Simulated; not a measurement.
## Ta16O39: single-point calculation (part 1 of 3)

- system: Ta16O39 (defect cell, 55 atoms in the cell)
- method: DFT PBE, scalar-relativistic, plane waves, PAW, spin-polarised

The structure derives from a Materials Project entry.

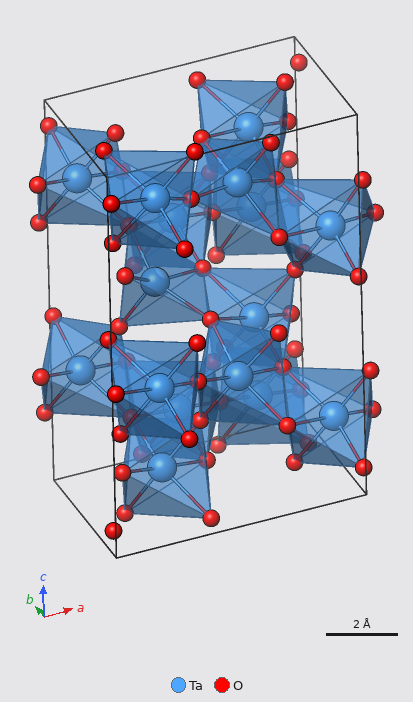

**Figure 1.** The input geometry (polyhedral view of the cell of the calculation, seen slightly off an axis; polyhedra are completed across the faces of the cell). An atom can appear more than once, as a periodic image.

Results in brief

```json
{"quantity": "outcome", "value": "converged"}
{"quantity": "electrons treated", "value": "442"}
{"quantity": "free energy", "value": "−181103.2717 eV"}
{"quantity": "Fermi energy", "value": "9.817 eV"}
{"quantity": "gap on the k-point mesh", "value": "none (metallic)"}
{"quantity": "net moment of the cell", "value": "0.00 μB"}
{"quantity": "integrated absolute moment", "value": "0.00 μB"}
{"quantity": "largest force (length of the vector)", "value": "0.034 eV/Å"}
{"quantity": "hardware", "value": "8 threads of Arm Neoverse V1, 24 GiB of memory available, shared host"}
{"quantity": "wall time", "value": "1.8 min (CPU time 14 min)"}
{"quantity": "peak memory", "value": "3.4 GiB"}
```

Notes

The program warns: some starting moments were not kept. Spin–orbit coupling is left out, which matters for Ta. The k-point mesh is coarse for a cell of this size, so the results may not be converged.

Input
```yaml
crystal:
  lattice:
    - [2.022466, -3.862716, 6.528959]
    - [-5.66035, 3.862716, 6.528959]
    - [-7.682816, -7.725432, 1.0e-06]
  atoms:
    - { symbol: Ta, position: [0.5722067172, 0.2226532155, 0.8474517226], spin: 0.2 }
    - { symbol: Ta, position: [0.0585303105, 0.7349379924, 0.8388335945] }
    - { symbol: Ta, position: [0.2999033559, 0.4957687135, 0.5752355254], spin: 0.2 }
    - { symbol: Ta, position: [0.8087054506, 0.9848481226, 0.5873510971] }
    - { symbol: Ta, position: [0.0545763978, 0.7396040344, 0.3332668582] }
    - { symbol: Ta, position: [0.5587220561, 0.2326191799, 0.3381162654] }
    - { symbol: Ta, position: [0.8137591749, 0.9798242099, 0.0916498945] }
    - { symbol: Ta, position: [0.3067741803, 0.4844653474, 0.0883083189] }
    - { symbol: Ta, position: [0.1947949625, 0.0198030178, 0.9104777873] }
    - { symbol: Ta, position: [0.6928010303, 0.5181239065, 0.9122505224] }
    - { symbol: Ta, position: [0.9486312316, 0.2685378199, 0.6615530403] }
    - { symbol: Ta, position: [0.4434952372, 0.7676295203, 0.6630177936] }
    - { symbol: Ta, position: [0.6955731165, 0.5167043703, 0.411545538] }
    - { symbol: Ta, position: [0.1924051629, 0.0161813891, 0.4122192226] }
    - { symbol: Ta, position: [0.4441217996, 0.7663890884, 0.1619408726] }
    - { symbol: Ta, position: [0.9420713856, 0.2661247614, 0.1623281471] }
    - { symbol: O, position: [0.9341838263, 0.8657906064, 0.7156036605] }
    - { symbol: O, position: [0.1784757283, 0.5965526233, 0.4573286618] }
    - { symbol: O, position: [0.6923283478, 0.1021139986, 0.4553022146] }
    - { symbol: O, position: [0.939504639, 0.8692579458, 0.2146919018] }
    - { symbol: O, position: [0.4349098596, 0.3649578386, 0.2152670261] }
    - { symbol: O, position: [0.6783056418, 0.0956794565, 0.9600970009] }
    - { symbol: O, position: [0.1855672311, 0.6102876092, 0.9621027144] }
    - { symbol: O, position: [0.0495940704, 0.1363518507, 0.7917432841] }
    - { symbol: O, position: [0.5635217879, 0.6393747339, 0.7881156581] }
    - { symbol: O, position: [0.8357682152, 0.4027572418, 0.5370481578] }
    - { symbol: O, position: [0.3149286391, 0.8847301673, 0.5367248169] }
    - { symbol: O, position: [0.5567772357, 0.6376246571, 0.2926021813] }
    - { symbol: O, position: [0.061110323, 0.1370107073, 0.2882664675] }
    - { symbol: O, position: [0.3289150732, 0.9029110367, 0.0338610906] }
    - { symbol: O, position: [0.8108051743, 0.388159059, 0.0373211456] }
    - { symbol: O, position: [0.4738090558, 0.3876408755, 0.9460222517], spin: 0.2 }
    - { symbol: O, position: [0.9880688288, 0.8875029656, 0.9568489307] }
    - { symbol: O, position: [0.2346023158, 0.6288723398, 0.7064470068], spin: 0.2 }
    - { symbol: O, position: [0.715785408, 0.1530057327, 0.693116278], spin: 0.2 }
    - { symbol: O, position: [0.9859138746, 0.8828130996, 0.4576850688] }
    - { symbol: O, position: [0.488527071, 0.3755459803, 0.4692686866], spin: 0.2 }
    - { symbol: O, position: [0.7263490027, 0.1408339021, 0.1982978684] }
    - { symbol: O, position: [0.22840287, 0.6434019524, 0.1999962422] }
    - { symbol: O, position: [0.2689486807, 0.8623588268, 0.7962055082] }
    - { symbol: O, position: [0.7596432163, 0.3613225757, 0.7944884515] }
    - { symbol: O, position: [0.0175482999, 0.1138192526, 0.5475961647] }
    - { symbol: O, position: [0.5168817066, 0.6019077152, 0.5530605493] }
    - { symbol: O, position: [0.7675905744, 0.360196021, 0.3000544357] }
    - { symbol: O, position: [0.2686072297, 0.8609231618, 0.2965079885] }
    - { symbol: O, position: [0.5166987362, 0.6117055691, 0.0458780135] }
    - { symbol: O, position: [0.0182958103, 0.1132467517, 0.0452205984] }
    - { symbol: O, position: [0.3667764242, 0.1454829627, 0.8538500939], spin: 0.2 }
    - { symbol: O, position: [0.8752757239, 0.6255213022, 0.8743522058] }
    - { symbol: O, position: [0.1501156638, 0.3631593983, 0.6425562666], spin: 0.2 }
    - { symbol: O, position: [0.625649846, 0.8753846227, 0.6259562557] }
    - { symbol: O, position: [0.870766834, 0.6324452107, 0.3681435553] }
    - { symbol: O, position: [0.3730832284, 0.1262271115, 0.37627792] }
    - { symbol: O, position: [0.6361189748, 0.866549075, 0.1284060728] }
    - { symbol: O, position: [0.1231288599, 0.3759906046, 0.1267944851] }
magnetization:
  spin_polarized: true
basis:
  ecutwfc: 420
  fft_grid_basis: typed
kpoints:
  mp_grid: { grid: [2, 1, 1] }
hamiltonian:
  xc: pbe
  pseudopotentials: { kind: paw }
scf:
  occupations: { method: gaussian, width: 0.05 }
output:
  forces: true
  stress: false
  eigenvalues: true
  bader: true
  write_density: true
  volumetric_format: npy
  populations: true
```

Launch command:
```bash
dft run input.yaml --threads 8 --pin off --max-ram 16384MiB --backend cpu --events-out ev --progress --plain --runs-dir out
```

The program's output
```
Engine: dft, aarch64-unknown-linux-gnu
Pseudopotentials: kind: paw
Pseudopotential: Ta, paw, valence charge 13, recommended cutoff 420 eV (normal), Ta.paw
Pseudopotential: O, paw, valence charge 6, recommended cutoff 420 eV (normal), O.paw
Functional definition: PBE
  parameter kappa = 0.804
  parameter beta = 0.06672455060314922
  exchange = pbe_x(kappa = kappa, mu = beta*pi^2/3)
  correlation = pbe_c(beta = beta)
Crystal: 55 atoms, lattice volume = 775.028 Å³
Basis set: ecut = 420 eV, 15167 PW (Γ), exchange–correlation on 108×128×150 points (8 copies of the dense FFT grid, shifted against one another)
Bands: 277, of which v1, the nominal top of the filled ones, is band 221 counted from 1 (220 counted from 0)
Symmetry: 1 space group operations
Space group: P1 (ITA 1), of the structure as read, at distance tolerance 9.2e-5 Å
Magnetic group: BNS 1.1 (UNI 1), of the structure as read, at distance tolerance 9.2e-5 Å
k-points: 2
Non-local potential: Ta, projectors of the file, l = 0: 3, l = 1: 2, l = 2: 2, l = 3: 1
Non-local potential: O, projectors of the file, l = 0: 2, l = 1: 2, l = 2: 1
PAW form: soft (Blöchl's): semilocal exchange-correlation on the pseudo side does not see the compensation charge
PAW one-centre angular grid: Ta, 590 points (default); XC on 64 Gauss nodes
PAW one-centre angular grid: O, 110 points (default); XC on 64 Gauss nodes
Initial density: superposition of atomic densities (chi_scale 0.1, normalization cell, long waves kept (reshape's long-wave potential 0.11 eV rms))
Starting moments: Σ|m| = 1.6 μB on 8 of 55 sites
Initial wavefunctions: pseudopotential atomic-orbital guess
Functional: x = pbe(κ = 0.804, μ = 0.2195149727645171), c = pbe(β = 0.06672455060314922)
SCF iter   1: F=—  HF=-181097.049397 eV  |F-HF|=—  |Δ(HF+E_count)|=         —  Δρ=3.53e-2 (↑3.53e-2 ↓3.48e-2)  dr2=3.78e1  dr2_m=1.87e-1  M=0.005 μB ∫|m|=0.190 μB  β_m=0.30  ethr=3.10e-3  ⟨swp⟩=6.0  Hψ=4095  notcnv=0  defer=81
Mixer restart at iter 1: flushing history
preconditioner: auto → Resta (q_TF=auto, 2.485 Å⁻¹)  ε∞=5.0  [insulator: Δε(μ)=0.163 eV  Ē_g=11.760 eV  σ=0.050 eV  W_gap=0.98  n_scr=198 (ndim 8)  ℏωp=23.6 eV  f_vac=0.083  D(μ)=1.86/eV (n_scr^D=2)  ε∞_Penn≈5.0]
spin=Collinear: Resta preconditioning applied to the charge; magnetization (m = ρ↑ − ρ↓) channel mixes plain (no charge-response kernel on spin).
SCF iter   2: F=—  HF=-181095.002098 eV  |F-HF|=—  |Δ(HF+E_count)|=    2.05e0  Δρ=2.17e-2 (↑2.08e-2 ↓2.17e-2)  dr2=1.26e1  dr2_m=9.88e-2  M=0.007 μB ∫|m|=0.148 μB  β_m=0.45  ethr=3.10e-3  ⟨swp⟩=2.0  Hψ=1778  notcnv=0  defer=178
SCF iter   3: F=—  HF=-181101.286396 eV  |F-HF|=—  |Δ(HF+E_count)|=    6.28e0  Δρ=1.05e-2 (↑9.66e-3 ↓1.05e-2)  dr2=3.09e0  dr2_m=1.61e-2  M=0.005 μB ∫|m|=0.100 μB  β_m=0.64  ethr=2.85e-3  ⟨swp⟩=3.0  Hψ=1695  notcnv=0  defer=178
SCF iter   4: F=—  HF=-181103.058691 eV  |F-HF|=—  |Δ(HF+E_count)|=    1.77e0  Δρ=3.62e-3 (↑3.62e-3 ↓3.52e-3)  dr2=3.26e-1  dr2_m=1.01e-4  M=-0.001 μB ∫|m|=0.018 μB  β_m=0.72  ethr=6.99e-4  ⟨swp⟩=2.2  Hψ=1923  notcnv=0  defer=186
SCF iter   5: F=—  HF=-181103.210093 eV  |F-HF|=—  |Δ(HF+E_count)|=   1.51e-1  Δρ=1.51e-3 (↑1.51e-3 ↓1.49e-3)  dr2=1.05e-1  dr2_m=1.38e-5  M=0.000 μB ∫|m|=0.010 μB  β_m=0.78  ethr=7.37e-5  ⟨swp⟩=2.0  Hψ=1746  notcnv=0  defer=186
SCF iter   6: F=—  HF=-181103.254980 eV  |F-HF|=—  |Δ(HF+E_count)|=   4.49e-2  Δρ=7.94e-4 (↑7.94e-4 ↓7.88e-4)  dr2=2.99e-2  dr2_m=1.62e-6  M=0.000 μB ∫|m|=0.003 μB  β_m=0.75  ethr=2.37e-5  ⟨swp⟩=2.0  Hψ=1672  notcnv=0  defer=186
SCF iter   7: F=—  HF=-181103.263955 eV  |F-HF|=—  |Δ(HF+E_count)|=   8.97e-3  Δρ=3.49e-4 (↑3.38e-4 ↓3.49e-4)  dr2=6.25e-3  dr2_m=1.74e-6  M=0.000 μB ∫|m|=0.003 μB  β_m=0.82  ethr=6.77e-6  ⟨swp⟩=2.0  Hψ=1632  notcnv=0  defer=186
SCF iter   8: F=—  HF=-181103.270642 eV  |F-HF|=—  |Δ(HF+E_count)|=   6.69e-3  Δρ=2.25e-4 (↑2.25e-4 ↓2.23e-4)  dr2=2.40e-3  dr2_m=1.48e-7  M=0.000 μB ∫|m|=0.001 μB  β_m=0.76  ethr=1.41e-6  ⟨swp⟩=2.0  Hψ=1652  notcnv=0  defer=186
SCF iter   9: F=—  HF=-181103.271386 eV  |F-HF|=—  |Δ(HF+E_count)|=   7.44e-4  Δρ=1.03e-4 (↑1.03e-4 ↓1.03e-4)  dr2=3.93e-4  dr2_m=2.59e-8  M=0.000 μB ∫|m|=0.001 μB  β_m=0.68  ethr=5.42e-7  ⟨swp⟩=2.0  Hψ=1644  notcnv=0  defer=186
SCF iter  10: F=—  HF=-181103.271629 eV  |F-HF|=—  |Δ(HF+E_count)|=   2.42e-4  Δρ=3.45e-5 (↑3.45e-5 ↓3.41e-5)  dr2=4.05e-5  dr2_m=7.54e-9  M=0.000 μB ∫|m|=0.001 μB  β_m=0.84  ethr=8.89e-8  ⟨swp⟩=2.0  Hψ=1559  notcnv=0  defer=186
SCF iter  11: F=—  HF=-181103.271663 eV  |F-HF|=—  |Δ(HF+E_count)|=   3.40e-5  Δρ=2.37e-5 (↑2.37e-5 ↓2.37e-5)  dr2=1.71e-5  dr2_m=1.19e-9  M=0.000 μB ∫|m|=0.000 μB  β_m=0.77  ethr=9.16e-9  ⟨swp⟩=2.0  Hψ=1992  notcnv=0  defer=186
SCF iter  12: F=—  HF=-181103.271669 eV  |F-HF|=—  |Δ(HF+E_count)|=   6.56e-6  Δρ=7.98e-6 (↑7.98e-6 ↓7.98e-6)  dr2=2.13e-6  dr2_m=4.47e-10  M=0.000 μB ∫|m|=0.000 μB  β_m=0.74  ethr=3.86e-9  ⟨swp⟩=2.0  Hψ=1708  notcnv=0  defer=186
SCF iter  13: F=—  HF=-181103.271670 eV  |F-HF|=—  |Δ(HF+E_count)|=   1.21e-6  Δρ=3.47e-6 (↑3.46e-6 ↓3.47e-6)  dr2=5.05e-7  dr2_m=2.21e-10  M=0.000 μB ∫|m|=0.000 μB  β_m=0.75  ethr=4.82e-10  ⟨swp⟩=2.0  Hψ=1680  notcnv=0  defer=186
SCF iter  14: F=—  HF=-181103.271671 eV  |F-HF|=—  |Δ(HF+E_count)|=   2.97e-7  Δρ=1.47e-6 (↑1.42e-6 ↓1.47e-6)  dr2=8.84e-8  dr2_m=1.23e-10  M=0.000 μB ∫|m|=0.000 μB  β_m=0.75  ethr=1.14e-10  ⟨swp⟩=2.0  Hψ=1623  notcnv=0  defer=186
SCF iter  15: F=-181103.271671 eV  HF=-181103.271671 eV  |F-HF|=7.57e-10  |Δ(HF+E_count)|=   6.92e-8  Δρ=6.71e-7 (↑6.71e-7 ↓6.61e-7)  dr2=1.84e-8  dr2_m=5.93e-11  M=0.000 μB ∫|m|=0.000 μB  ethr=2.00e-11  ⟨swp⟩=10.5  Hψ=4883  notcnv=0
SCF 1 converged in 15 iterations: F = -181103.271671 eV  dr2 = 1.84e-8
  greatest PAW one-centre occupation: 1.000 electrons in one spin orbital (limit 2), on the Ta atom at site 0 (counted from 0), in its partial waves of l = 0
```

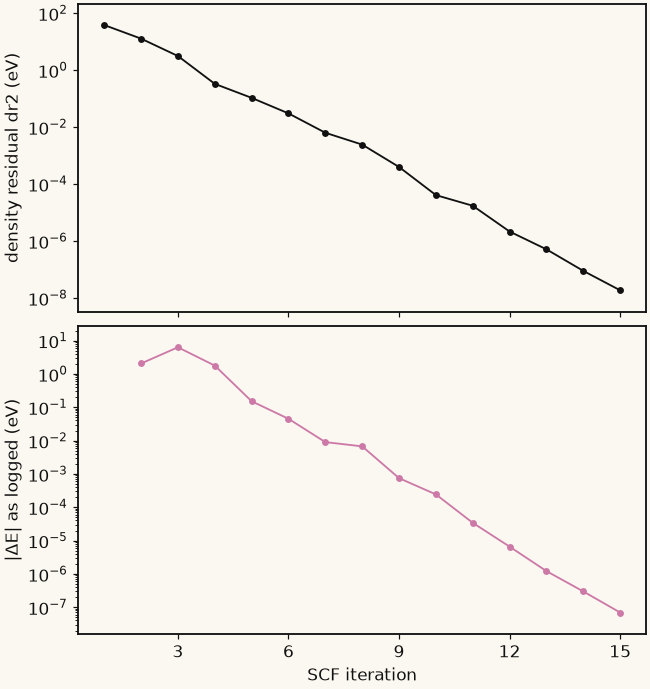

**Figure 2.** Convergence of the self-consistent field: density residual dr2 and size of the energy change against the SCF iteration. The residual falls at every step.

```
WARN: the starting moments were not kept: the SCF closed with an absolute magnetisation of 1.1e-4 μB, where they sum to 1.6 μB in size (8 sites). That is at most 0.1 of that sum. Measured as dr2_m measures the in/out step, that magnetisation stands 3.6e-10 eV from none, at or under the dr2_threshold of 1.0e-7 eV: it is no larger than a step whose dr2_m would equal this threshold. The system may hold no moment; this SCF shows only that its start led to no more than that. To try another start: raise the starting moments (crystal.atoms[].spin, magnetization.per_species, magnetization.initial_magnetization, or on a non-collinear deck that types none of these the spinor_matrix: blocks that start its atoms; where the total moment is fixed, keep their sum and leave initial_magnetization as it is; typed ones take the place of any that the run laid by itself, positive ones on a crystal's lanthanoids without a Hubbard term where scf.initial_density.shell_occupations: [] is typed) or, if the notice of its spin-set hold's release reads "site moments contracting" or "site moments show no strong build", lengthen the hold (scf.mixing.spin_hold: { on: { confirm: 4 } }). Each may lead to a state that holds a moment. A second SCF, from the converged charge density, with the starting moments and any scf.initial_density.shell_occupations laid on it anew, would have followed, and was not run: the deck does not ask for one (magnetization.retry_lost_moments is false, the default). To let it run, set magnetization.retry_lost_moments: true and run the deck again, where that key's refused combinations let it; where memory then withholds it, that run's warning says so.
SCF converged after 15 iterations
Magnetization: 0.0000 μB (221.0000 up, 221.0000 down)
Absolute magnetization: 0.0001 μB (∫|ρ↑−ρ↓|, with the PAW one-centre terms)
Spin contamination: 0.0000 ħ² per cell (⟨S²⟩ above its minimum at these occupations)
Per-site moments (μB) at R_I (Å): [(1.8212410745762737e-6, 0.7330377678798143), (-9.935003708727499e-7, 0.7882966730934695), (1.639435187703021e-6, 0.73285536017468), (-7.413921422650224e-7, 0.7880729748581583), (5.381529347847386e-6, 0.7691523223607648), (-6.986063421488489e-7, 0.7869871785995487), (5.533584993756115e-6, 0.7701904436019387), (-9.187908350322332e-7, 0.7870464663057407), (2.3748943831791153e-6, 0.794526000900328), (-8.852278021760446e-7, 0.780981179078747), (1.856952536279696e-6, 0.7911041004081993), (-1.014046240574998e-6, 0.7809870571829969), (4.036689361544256e-6, 0.7848701630659606), (-9.933281729021748e-7, 0.7830163288862472), (4.556260593429724e-6, 0.7884992403719154), (-8.638200415467308e-7, 0.7835459109145734), (3.65986328167466e-7, 0.7988852844615423), (-8.620997225691624e-7, 0.73285536017468), (2.1530909108581836e-7, 0.7945155845779073), (-1.6945345364068888e-6, 0.7691523223607648), (2.571004211868744e-7, 0.7996780673674485), (-9.224607239281838e-7, 0.7330377678798143), (3.9803258635985515e-7, 0.7939093714562612), (-1.688875794895513e-7, 0.7911041004081993), (3.58701902578794e-7, 0.794573862550299), (-7.389276177758247e-7, 0.7926545451052207), (3.579809222598231e-7, 0.794743106651103), (-1.4858059180786723e-6, 0.794608205980979), (2.843442339774647e-7, 0.7971960357415048), (-1.048169183921104e-6, 0.794526000900328), (2.7596997662247585e-7, 0.794346775249115), (5.235046709072388e-8, 0.8069964588209505), (-3.430120451167028e-7, 0.8185468247808066), (8.037419149624809e-8, 0.8086125444895907), (-2.7389567727857427e-8, 0.8111786944862763), (-1.8044774956697277e-7, 0.8133350141457645), (-7.704241740296756e-8, 0.8103677508610003), (-2.047711684600325e-7, 0.8133593333141249), (-4.227921679369981e-7, 0.8191415672315276), (1.5935604756291986e-8, 0.8176708449336353), (-1.4895581430866382e-7, 0.8313953726373264), (3.389758627004202e-9, 0.8134371608838891), (-1.1506332385324852e-7, 0.8351104816134429), (-1.0674324772789697e-7, 0.8114540795565474), (-2.891613180898078e-7, 0.8208845841011216), (-7.292714796469831e-8, 0.819622688720788), (-2.429804831167671e-7, 0.818192918122019), (-3.4081171645145683e-7, 0.7831026747226643), (2.4847303320088285e-7, 0.780981179078747), (-1.7711123465560756e-7, 0.7837661202916064), (2.3909650413909847e-7, 0.7809870571829969), (-1.2481597386098644e-6, 0.7838310636524713), (2.483374997961447e-7, 0.7830163288862472), (-1.3635672399723316e-6, 0.7836274622436219), (2.5910224077354676e-7, 0.7835459109145734)]
Free energy (F): -181103.271671 eV
Harris-Foulkes:  -181103.271671 eV  (|F-HF|=7.57e-10)
Internal energy: -181103.262542 eV  (E = F + TS)
E sigma→0 (E₀):  -181103.267106 eV
Entropy (-TS):   -0.009129 eV (-0.166 meV/atom)
Fermi energy:    9.817186 eV
--- Per-component energies (eV) ---
  E_band       = -4374.656644
  E_kinetic    = 12646.014866
  E_local      = -35189.563675  (includes V_loc(G=0)·N_el)
  E_nonlocal   = 2106.238343
  E_hartree    = 13089.948305
  E_xc         = -6350.059067
  E_vxc        = -6903.962482  (∫ρ·V_xc dr)
  E_paw        = -140522.736097  (= ΣΔE_a)
  E_vpaw       = -3213.376039  (= ΣTr[D̂ρ^β])
  E_aug_tail   = 0.097356  (compensation charges beyond the density's cutoff)
  E_ewald      = -26883.202573
  E_smearing   = -0.009129  (= −TS)
  E_closure    = -0.000000  (closes the sum)
  Σ components = -181103.271671   (vs F -181103.271671, Δ=0.00e0)
```
